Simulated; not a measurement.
CH₅BSi₂: single-point calculation

- system: CH₅BSi₂
- method: RKS r2SCAN-D4/def2-TZVPP

The geometry is a minimum found at another level. The geometry comes from this level: PBE0-D4/def2-TZVP.

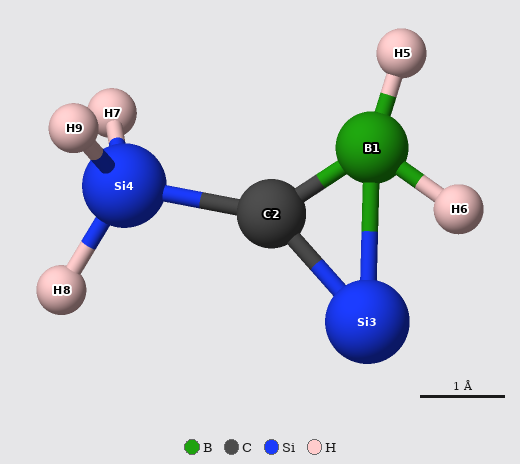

*The structure (ball-and-stick view, seen at a tilt; atoms are numbered from 1 in the order of the input).*

The input
```yaml
crystal:
  periodic: [false, false, false]
  atoms:
    - {symbol: B, position_ang: [0.529623, 1.434714, -0.312060]}
    - {symbol: C, position_ang: [0.430927, 0.042996, 0.104382]}
    - {symbol: Si, position_ang: [2.128348, 0.330098, 0.480321]}
    - {symbol: Si, position_ang: [-0.881391, -1.233660, 0.147578]}
    - {symbol: H, position_ang: [-0.145285, 2.296480, -0.778263]}
    - {symbol: H, position_ang: [1.723984, 1.914307, -0.129921]}
    - {symbol: H, position_ang: [-1.543348, -1.349480, -1.179458]}
    - {symbol: H, position_ang: [-0.331213, -2.567552, 0.510640]}
    - {symbol: H, position_ang: [-1.911634, -0.867884, 1.156781]}
basis:
  gaussian: {orbitals: def2-TZVPP}
hamiltonian: {xc: r2scan, dispersion: d4}
```

Run as:
```bash
dft run in.yaml --threads 2 --pin off --events-out ev --progress --plain --max-ram 4352MiB
```

Log
```
Functional definition: r2SCAN
  name "r2SCAN"
  cite "Furness, Kaplan, Ning, Perdew & Sun, J. Phys. Chem. Lett. 11, 8208 (2020) doi:10.1021/acs.jpclett.0c02405"
  cite "Furness, Kaplan, Ning, Perdew & Sun, J. Phys. Chem. Lett. 11, 9248 (2020) doi:10.1021/acs.jpclett.0c03077"
  parent r2scan
  parameter k0 = 0.174
  parameter k1 = 0.065
  parameter a1 = 4.9479
  exchange = r2scan_x(k0 = k0, k1 = k1, a1 = a1)
  correlation = r2scan_c
1220 factors; their error is unknown
mean field evaluation 1: about -17534.9200 eV, gradient 6.8e1 eV
mean field evaluation 2: about -17464.2361 eV, gradient 1.4e2 eV
mean field evaluation 4: about -17546.3410 eV, gradient 1.3e1 eV
mean field evaluation 8: about -17546.9009 eV, gradient 2.7e-1 eV
mean field evaluation 16: about -17546.8641 eV, gradient 6.5e-4 eV
mean field -17546.86413675 eV, -644.8353633337 hartree, gradient 1.2e-5 eV, S^2 0.000000; 0 other end points of the search recorded, 0 dependent functions left out
reference -17546.86415076 eV, -644.8353638489 hartree; 22, 22 occupied and 194, 194 virtual orbitals, 1220 factors
Total energy: -17546.91595381 eV, -644.8372675757 hartree
```

Key numbers

```json
{"quantity": "outcome", "value": "converged"}
{"quantity": "total energy", "value": "−17546.9160 eV"}
{"quantity": "mean-field energy", "value": "−17546.8642 eV"}
{"quantity": "dispersion energy", "value": "−0.0518 eV"}
{"quantity": "SCF solution under orbital rotations", "value": "stable"}
{"quantity": "hardware", "value": "2 threads of Arm Neoverse V1, 23 GiB of memory available, shared host"}
{"quantity": "wall time", "value": "6 s (CPU time 11 s)"}
{"quantity": "peak memory", "value": "0.27 GiB"}
```
